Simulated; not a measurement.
Cl (4 atoms in the cell, total charge +10), run with an electronic-structure code.

```
crystal:
  lattice:
    - [3.145, -2.25, 0.0]
    - [3.145, 2.25, 0.0]
    - [0.0, 0.0, 8.21]
  atoms:
    - { symbol: Cl, position: [0.8844405554, 0.1155594446, 0.1055191552] }
    - { symbol: Cl, position: [0.6155594446, 0.3844405554, 0.6055191552] }
    - { symbol: Cl, position: [0.1155594446, 0.8844405554, 0.8944808448] }
    - { symbol: Cl, position: [0.3844405554, 0.6155594446, 0.3944808448] }
basis:
  ecutwfc: 420
kpoints:
  mp_grid: { grid: [8, 8, 4] }
hamiltonian:
  xc: pbe
  dispersion: d3bj
scf:
  occupations: { method: gaussian, width: 0.02 }
  max_iter: 100
output:
  forces: true
  eigenvalues: true
  stress: true
total_charge: 10
```

Run as:
```bash
dft run input.yaml --threads 1 --pin off --max-ram 2560MiB --backend cpu --events-out ev --progress --plain --runs-dir out
```

What does the convergence history look like?

Answer. The run converged; it took 10 iterations. The residual falls at every step. The input holds a fault (a charge that the system can't hold). The SCF closed all the same, which doesn't make the results meaningful for the real system.

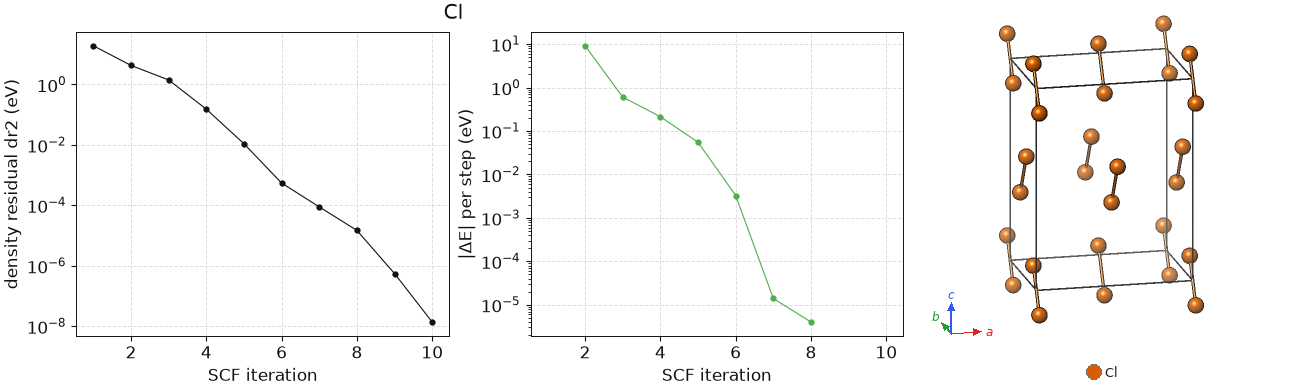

Beside the plot: the structure in its conventional cell.

SCF iterations of a calculation: density residual dr2, step-to-step change of the Harris–Foulkes energy. Energy differences below 3 × 10⁻⁶ eV aren't drawn. The starting density is a sum of atomic densities corrected by a trained network.
